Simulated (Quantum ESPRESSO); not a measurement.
# CaF2 (Fluorite): zone-centre phonons

Which modes does CaF2 (Fluorite) have at the zone centre?

Main program and level: Quantum ESPRESSO 7.5; DFT PBE, scalar-relativistic, plane waves, PseudoDojo norm-conserving pseudopotentials.

Experimental background.

“Microwave characterisation of CaF2 at cryogenic temperatures using a dielectric resonator technique” (2012, arxiv:1209.0110) reports for CaF2, fluorite, by TE011 dielectric resonator (Bridgman-grown crystal machined into a cylinder, 15 K): static dielectric constant (real relative permittivity at 29.25 GHz, 15 K) 6.483 ± 0.026 [Microwave value at 29.25 GHz; abstract gives 6.484 at 15 K; uncertainty dominated by …].

This is a report of a sequence of runs, with most program output left out.

## 1. The starting structure

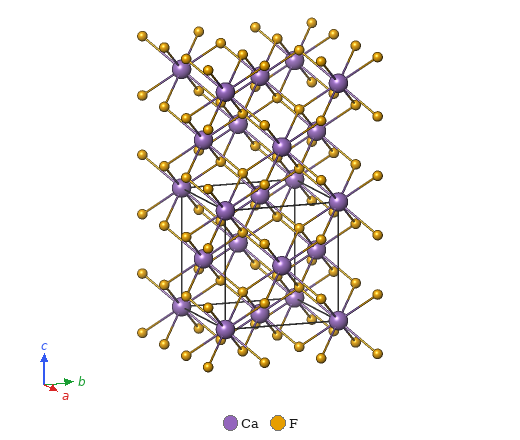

The starting structure, seen slightly off an axis (calcium purple, fluorine orange). 1×1×2 cells are drawn. This picture shows the conventional cell, with its axes. Some periodic images of atoms are drawn too.

As a file:

```
CELL_PARAMETERS angstrom
-2.73100 0.00000 2.73100
0.00000 2.73100 2.73100
-2.73100 2.73100 0.00000
ATOMIC_POSITIONS crystal
Ca 0.00000 0.00000 0.00000
F 0.75000 0.75000 0.75000
F 0.25000 0.25000 0.25000
```

## 2. A probe with smearing

Before anything dear is run, a loose run with smearing shows whether this is a metal and how far the cell is from rest.

Input file probe.in:

```
 &control
    calculation='scf',
    prefix='x',
    outdir='./tmp',
    pseudo_dir='./pseudo',
    tprnfor=.true.,
    tstress=.true.,
    verbosity='high',
 /
 &system
    ibrav=2,
    celldm(1)=10.32168409,
    nat=3,
    ntyp=2,
    ecutwfc=92.0,
    occupations='smearing',
    smearing='gaussian',
    degauss=0.01,
 /
 &electrons
    conv_thr=1.0d-07,
    mixing_beta=0.7,
    electron_maxstep=100,
 /
ATOMIC_SPECIES
 Ca     40.0780  Ca.upf
 F      18.9984  F.upf
ATOMIC_POSITIONS crystal
 Ca     0.000000000   0.000000000   0.000000000
 F      0.750000000   0.750000000   0.750000000
 F      0.250000000   0.250000000   0.250000000
K_POINTS automatic
 6 6 6 0 0 0
```

Run with:

```
OMP_NUM_THREADS=1 mpirun -n 4 pw.x -nk 4 -in probe.in > probe.out
```

The job ended after 4.6 s (4 MPI ranks of Intel Xeon 6975P-C (Granite Rapids), shared host; 17 s of CPU time).

Numbers from this step:

```
volume per atom   : 13.58 Å³
pressure          : 1.907 GPa
gap on the k-mesh : 7.332 eV
```

A gap of 7.3 eV opens on this mesh, so the crystal is taken as an insulator; the start stands at 1.9 GPa.

## 3. Relaxing the cell and atoms

The relaxation runs at a cutoff a fifth above that of the response, since stress converges more slowly with the basis than frequencies do. Forces and stress are brought to rest with tight thresholds.

Input file relax.in:

```
 &control
    calculation='vc-relax',
    prefix='x',
    outdir='./tmp',
    pseudo_dir='./pseudo',
    tprnfor=.true.,
    tstress=.true.,
    forc_conv_thr=2.0d-05,
    etot_conv_thr=1.0d-07,
    nstep=40,
 /
 &system
    ibrav=2,
    celldm(1)=10.32168409,
    nat=3,
    ntyp=2,
    ecutwfc=110,
    occupations='fixed',
    nbnd=14,
 /
 &electrons
    conv_thr=1.0d-11,
    mixing_beta=0.7,
    electron_maxstep=100,
 /
 &ions
 /
 &cell
    press_conv_thr=0.2,
 /
ATOMIC_SPECIES
 Ca     40.0780  Ca.upf
 F      18.9984  F.upf
ATOMIC_POSITIONS crystal
 Ca     0.000000000   0.000000000   0.000000000
 F      0.750000000   0.750000000   0.750000000
 F      0.250000000   0.250000000   0.250000000
K_POINTS automatic
 8 8 8 0 0 0
```

Run with:

```
OMP_NUM_THREADS=1 mpirun -n 4 pw.x -nk 4 -in relax.in > relax.out
```

Wall time 47 s (4 MPI ranks).

Relaxation path:

| step | energy less that of the first step (eV) | largest force (eV/Å) | pressure (GPa) | volume (Å³) |
| --- | --- | --- | --- | --- |
| 1 | 0.0000 | 0.0000 | 1.89 | 40.74 |
| 2 | -0.0036 | 0.0000 | 1.07 | 41.13 |
| 3 | -0.0054 | 0.0000 | 0.23 | 41.57 |
| 4 | -0.0055 | 0.0000 | 0.01 | 41.68 |
| 5 | -0.0055 | 0.0000 | 0.00 | 41.68 |
| 6 | -0.0055 | 0.0000 | 0.00 | 41.68 |

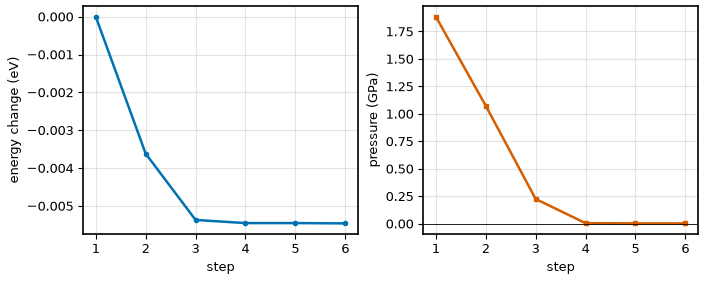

Energy and pressure along the relaxation.

| conventional cell, symmetrised | before | after | change |
| --- | --- | --- | --- |
| a (Å) | 5.462 | 5.504 | +0.8 % |
| b (Å) | 5.462 | 5.504 | +0.8 % |
| c (Å) | 5.462 | 5.504 | +0.8 % |
| volume (Å³/atom) | 13.58 | 13.89 | +2.3 % |

Final coordinates:

```cif
data_structure
_symmetry_space_group_name_H-M 'P 1'
_symmetry_Int_Tables_number 1
_cell_length_a 3.8919
_cell_length_b 3.8919
_cell_length_c 3.8919
_cell_angle_alpha 60.000
_cell_angle_beta 60.000
_cell_angle_gamma 60.000
_cell_volume 41.68
loop_
_atom_site_label
_atom_site_type_symbol
_atom_site_fract_x
_atom_site_fract_y
_atom_site_fract_z
_atom_site_occupancy
Ca1 Ca 0.00000 0.00000 0.00000 1
F2 F 0.75000 0.75000 0.75000 1
F3 F 0.25000 0.25000 0.25000 1
```

The last row of the table of steps is pw.x's closing run on a basis chosen anew for the final cell, so its energy can jump.

This step gave:

```yaml
volume_per_atom: 13.89 Å³
pressure: 0.003000 GPa
gap_on_the_k_mesh: 7.194 eV
```

The volume changes by +2.3 % from the cell with which this run began.

## 4. Self-consistent run for the response

The response is built on this ground state, so it is converged far tighter than an energy would need. With a gap, occupations are fixed, which also allows the response to an electric field.

Input file scf.in:

```
 &control
    calculation='scf',
    prefix='x',
    outdir='./tmp',
    pseudo_dir='./pseudo',
    tprnfor=.true.,
    tstress=.true.,
 /
 &system
    ibrav=2,
    celldm(1)=10.4009056,
    nat=3,
    ntyp=2,
    ecutwfc=92.0,
    occupations='fixed',
    nbnd=14,
 /
 &electrons
    conv_thr=1.0d-12,
    mixing_beta=0.7,
    electron_maxstep=100,
 /
ATOMIC_SPECIES
 Ca     40.0780  Ca.upf
 F      18.9984  F.upf
ATOMIC_POSITIONS crystal
 Ca     0.000000000   0.000000000   0.000000000
 F      0.750000000   0.750000000   0.750000000
 F      0.250000000   0.250000000   0.250000000
K_POINTS automatic
 8 8 8 0 0 0
```

Run with:

```
OMP_NUM_THREADS=1 mpirun -n 4 pw.x -nk 4 -in scf.in > scf.out
```

The job ended after 8.5 s (4 MPI ranks; 33 s of CPU time).

Numbers from this step:

```yaml
pressure: -0.005 GPa
```

The cell stands at -0.005 GPa, close enough for phonons.

## 5. Linear response at Γ

At q = 0 one unit cell holds all displacements; symmetry groups them into irreducible representations that are solved one by one. The response to a field gives ε∞ and the Born charges, which polar modes need.

Input file ph.in:

```
phonons
 &inputph
    prefix='x',
    outdir='./tmp',
    fildyn='g.dyn',
    tr2_ph=1.0d-18,
    epsil=.true.,
 /
0.000000000000 0.000000000000 0.000000000000
```

Run with:

```
OMP_NUM_THREADS=1 mpirun -n 4 ph.x -nk 4 -in ph.in > ph.out
```

It took 2.6 min on 4 MPI ranks; 10 min of CPU time.

Numbers from this step:

| Property | Result |
| --- | --- |
| miss of the charge sum rule | 2.40e-4 e |
| largest acoustic frequency at the zone centre before the sum rule | 5.36 cm⁻¹ |
| highest optical zone-centre mode (no LO-TO term) | 306.5 cm⁻¹ |
| lowest optical zone-centre mode | 229.3 cm⁻¹ |
| mean high-frequency dielectric constant | 2.258 |
| largest Born charge in size (third of the trace) | 2.365 e |

Born charge (rows field, columns displacement), before the sum rule (e), principal values of the symmetric part by kind of site:

| atom | atoms with these values | low | middle | high | mean |
| --- | --- | --- | --- | --- | --- |
| Ca1 | 1 | 2.37 | 2.37 | 2.37 | 2.37 |
| F2 | 2 | -1.18 | -1.18 | -1.18 | -1.18 |

In full for F2:

```
-1.18  0.00  0.00
 0.00 -1.18  0.00
 0.00  0.00 -1.18
```

High-frequency dielectric tensor:

```
2.26 0.00 0.00
0.00 2.26 0.00
0.00 0.00 2.26
```

The acoustic modes at Γ come out as far as 5.4 cm⁻¹ from zero, where they should vanish, a small numerical error; the Born charges miss their sum rule by 2.4e-4 e, which is good.

## 6. Zone-centre analysis

A rigid shift of the crystal must cost nothing, but grids and finite bases break this; the acoustic sum rule is imposed before the matrix is diagonalised again. With Born charges the intensities follow, and the static dielectric tensor.

Input file dynmat.in:

```
 &input
    fildyn='g.dyn',
    asr='simple',
    fileig='dynmat.eig',
    lperm=.true.,
 /
```

Run with:

```
dynmat.x -in dynmat.in > dynmat.out
```

Run time: 0.58 s. Hardware: 1 thread.

Numbers from this step:

* mean static dielectric constant: 8.698

Unit eigenvectors of the mass-weighted matrix after the sum rule; no LO-TO term. Modes at Γ, with each element's share of the kinetic energy:

| mode | frequency (cm⁻¹) | symmetry | Ca % | F % |
| --- | --- | --- | --- | --- |
| 1 | 0.0 | acoustic | 51 | 49 |
| 2 | 0.0 | acoustic | 51 | 49 |
| 3 | 0.0 | acoustic | 51 | 49 |
| 4 | 229.3 | T1u | 49 | 51 |
| 5 | 229.3 | T1u | 49 | 51 |
| 6 | 229.3 | T1u | 49 | 51 |
| 7 | 306.5 | T2g | 0 | 100 |
| 8 | 306.5 | T2g | 0 | 100 |
| 9 | 306.5 | T2g | 0 | 100 |

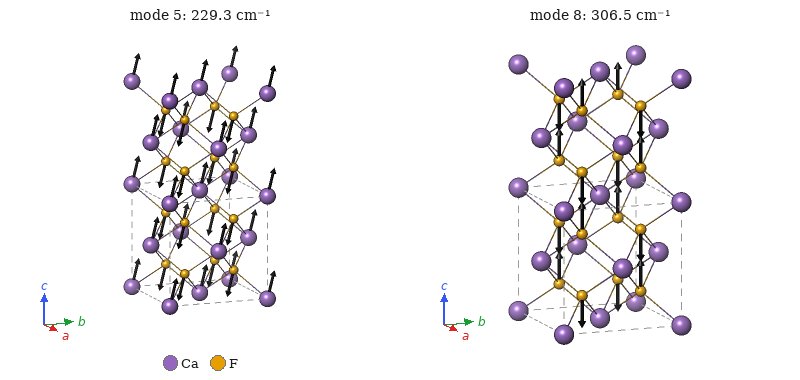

Displacement patterns of modes 5 and 8 at Γ; arrows are exaggerated. 1×1×2 conventional cells are drawn. Some periodic images of atoms are drawn too.

Degenerate modes summed, no LO-TO term. Lines of the infrared spectrum (strongest = 100):

| position (cm⁻¹) | lines merged | label | IR intensity, relative |
| --- | --- | --- | --- |
| 229 | 3 | T1u | 100 |
| 306 | 3 | T2g | 0.0 |

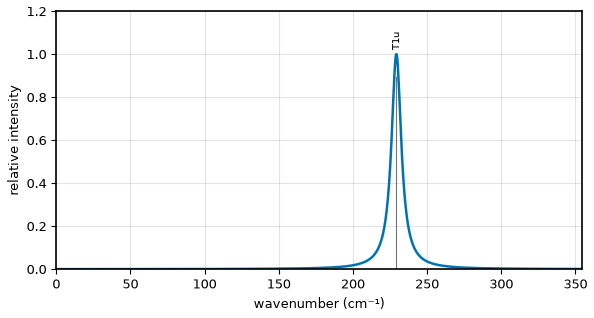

The infrared spectrum, broadened with Lorentzians of width 8 cm⁻¹; bars mark the lines.

Static dielectric tensor (ions relaxed, fixed cell):

```
8.70 0.00 0.00
0.00 8.70 0.00
0.00 0.00 8.70
```

The rule moves no optical mode by more than 0.1 cm⁻¹.

## 7. Check by a frozen phonon

The atoms are moved along one mode, by 0.015 Å at most in any Cartesian component, and the restoring forces give its frequency without the response code: a check of the response kernel of this functional.

Input file frozen.in:

```
 &control
    calculation='scf',
    prefix='x',
    outdir='./tmp',
    pseudo_dir='./pseudo',
    tprnfor=.true.,
 /
 &system
    ibrav=2,
    celldm(1)=10.4009056,
    nat=3,
    ntyp=2,
    ecutwfc=92.0,
    occupations='fixed',
    nbnd=14,
 /
 &electrons
    conv_thr=1.0d-11,
    mixing_beta=0.7,
    electron_maxstep=100,
 /
ATOMIC_SPECIES
 Ca     40.0780  Ca.upf
 F      18.9984  F.upf
ATOMIC_POSITIONS crystal
 Ca     0.000000000   0.000000000   0.000000000
 F      0.747082654   0.752917346   0.747466688
 F      0.252917346   0.247082654   0.252533312
K_POINTS automatic
 8 8 8 0 0 0
```

Run with:

```
OMP_NUM_THREADS=1 mpirun -n 4 pw.x -nk 4 -in frozen.in > frozen.out
```

The job ended after 59 s (4 MPI ranks; 3.9 min of CPU time).

Read from the output:

| Quantity | Value |
| --- | --- |
| gap on the k-mesh | 7.192 eV |
| frequency from the forces | 306.6 cm⁻¹ |
| frequency from linear response | 306.5 cm⁻¹ |

The forces give 306.6 cm⁻¹ against 306.5 cm⁻¹ from linear response after the sum rule.

## 8. Check by a frozen phonon

frozen.in, as its differences from that of step 7:

```diff
@@ -25,5 +25,5 @@
 ATOMIC_POSITIONS crystal
- Ca     0.000000000   0.000000000   0.000000000
- F      0.747082654   0.752917346   0.747466688
- F      0.252917346   0.247082654   0.252533312
+ Ca    -0.002917757   0.001448562   0.003718923
+ F      0.753078152   0.748472232   0.746077109
+ F      0.253078152   0.248472232   0.246077109
 K_POINTS automatic
```

Elapsed: 63 s, on 4 MPI ranks.

Numbers from this step:

```
frequency from the forces      : 229.5 cm⁻¹
frequency from linear response : 229.3 cm⁻¹
```

The forces give 229.5 cm⁻¹ against 229.3 cm⁻¹ from linear response after the sum rule.

## 9. Modes along a direction of q (1 0 0)

A longitudinal polar mode sets up a macroscopic field that stiffens it; the term hangs on the direction from which q goes to zero.

Input file dynmat.in:

```
 &input
    fildyn='g.dyn',
    asr='simple',
    fileig='dynmat.eig',
    q(1)=1.0,
    q(2)=0.0,
    q(3)=0.0,
 /
```

Run with:

```
dynmat.x -in dynmat.in > dynmat.out
```

Wall time 0.59 s (1 thread).

Read from the output:

- highest mode moved by the LO-TO term: 450.0 cm⁻¹

Zone-centre frequencies as printed; negative means imaginary. Modes:

| mode | frequency (cm⁻¹) |
| --- | --- |
| 1 | 0 |
| 2 | 0 |
| 3 | 0 |
| 4 | 229.3 |
| 5 | 229.3 |
| 6 | 306.5 |
| 7 | 306.5 |
| 8 | 306.5 |
| 9 | 450 |

The field moves one mode, from 229 to 450 cm⁻¹; the others stay.

## 10. Self-consistent run for the response, volume × 0.94

Bonds stiffen under compression, so frequencies follow the volume; the atoms are not relaxed anew.

scf.in, as its differences from that of step 4:

```diff
@@ -10,3 +10,3 @@
     ibrav=2,
-    celldm(1)=10.4009056,
+    celldm(1)=10.18858264,
     nat=3,
```

Run with:

```
OMP_NUM_THREADS=1 mpirun -n 4 pw.x -nk 4 -in scf.in > scf.out
```

It took 8.2 s on 4 MPI ranks; 32 s of CPU time.

Numbers from this step:

| Item | Value |
| --- | --- |
| volume per atom | 13.06 Å³ |
| pressure | 5.531 GPa |
| gap on the k-mesh | 7.570 eV |

## 11. Linear response at Γ, volume × 0.94

It starts from a fresh copy of the ground state of step 10.

ph.in, as its differences from that of step 5:

```diff
@@ -4,3 +4,3 @@
     outdir='./tmp',
-    fildyn='g.dyn',
+    fildyn='s.dyn',
     tr2_ph=1.0d-18,
```

Run with:

```
OMP_NUM_THREADS=1 mpirun -n 4 ph.x -nk 4 -in ph.in > ph.out
```

It took 2.4 min on 4 MPI ranks; 9.4 min of CPU time.

Numbers from this step:

```yaml
miss_of_the_charge_sum_rule: 2.60e-4 e
largest_acoustic_frequency_at_the_zone_centre_before_the_sum_rule: 5.39 cm⁻¹
highest_optical_zone_centre_mode_no_lo_to_term: 337.4 cm⁻¹
lowest_optical_zone_centre_mode: 270.5 cm⁻¹
mean_high_frequency_dielectric_constant: 2.297
largest_born_charge_in_size_third_of_the_trace: 2.378 e
```

Born charge (rows field, columns displacement), before the sum rule (e), principal values of the symmetric part by kind of site:

| atom | atoms with these values | low | middle | high | mean |
| --- | --- | --- | --- | --- | --- |
| Ca1 | 1 | 2.38 | 2.38 | 2.38 | 2.38 |
| F2 | 2 | -1.19 | -1.19 | -1.19 | -1.19 |

In full for F2:

```
-1.19  0.00  0.00
 0.00 -1.19  0.00
 0.00  0.00 -1.19
```

High-frequency dielectric tensor:

```
2.30 0.00 0.00
0.00 2.30 0.00
0.00 0.00 2.30
```

The highest optical mode without the LO-TO term lies at 337.4 cm⁻¹, and the lowest at 270.5 cm⁻¹.

## 12. Self-consistent run for the response, volume × 0.97

scf.in, as its differences from that of step 10:

```diff
@@ -10,3 +10,3 @@
     ibrav=2,
-    celldm(1)=10.18858264,
+    celldm(1)=10.29583876,
     nat=3,
```

Run with:

```
OMP_NUM_THREADS=1 mpirun -n 4 pw.x -nk 4 -in scf.in > scf.out
```

It took 8.4 s on 4 MPI ranks.

Numbers from this step:

```yaml
volume_per_atom: 13.48 Å³
pressure: 2.535 GPa
gap_on_the_k_mesh: 7.377 eV
```

## 13. Linear response at Γ, volume × 0.97

It starts from a fresh copy of the ground state of step 12.

ph.in is that of step 11.

Run with:

```
OMP_NUM_THREADS=1 mpirun -n 4 ph.x -nk 4 -in ph.in > ph.out
```

It took 2.8 min on 4 MPI ranks; 11 min of CPU time.

Read from the output:

```
miss of the charge sum rule                                       : 2.70e-4 e
largest acoustic frequency at the zone centre before the sum rule : 4.87 cm⁻¹
highest optical zone-centre mode (no LO-TO term)                  : 321.4 cm⁻¹
lowest optical zone-centre mode                                   : 249.5 cm⁻¹
mean high-frequency dielectric constant                           : 2.276
largest Born charge in size (third of the trace)                  : 2.371 e
```

Born charge (rows field, columns displacement), before the sum rule (e), principal values of the symmetric part by kind of site:

| atom | atoms with these values | low | middle | high | mean |
| --- | --- | --- | --- | --- | --- |
| Ca1 | 1 | 2.37 | 2.37 | 2.37 | 2.37 |
| F2 | 2 | -1.19 | -1.19 | -1.19 | -1.19 |

In full for Ca1:

```
2.37 0.00 0.00
0.00 2.37 0.00
0.00 0.00 2.37
```

The highest optical mode without the LO-TO term lies at 321.4 cm⁻¹, -16.0 from the run before, and the lowest at 249.5 cm⁻¹.

(Continued in part 2 of 2.)

[Host names and launcher messages were left out of these logs when they were recorded.]

[Logs are printed without paths, hosts, clocks, repeated set-up lines and the standing remarks that a program may print on its own settings, such as how far it seeks lower states.]

[Hosts, paths, dates, database ids (printed as entryN), source tags and the programs' standing remarks are cut or masked in the printed files.]
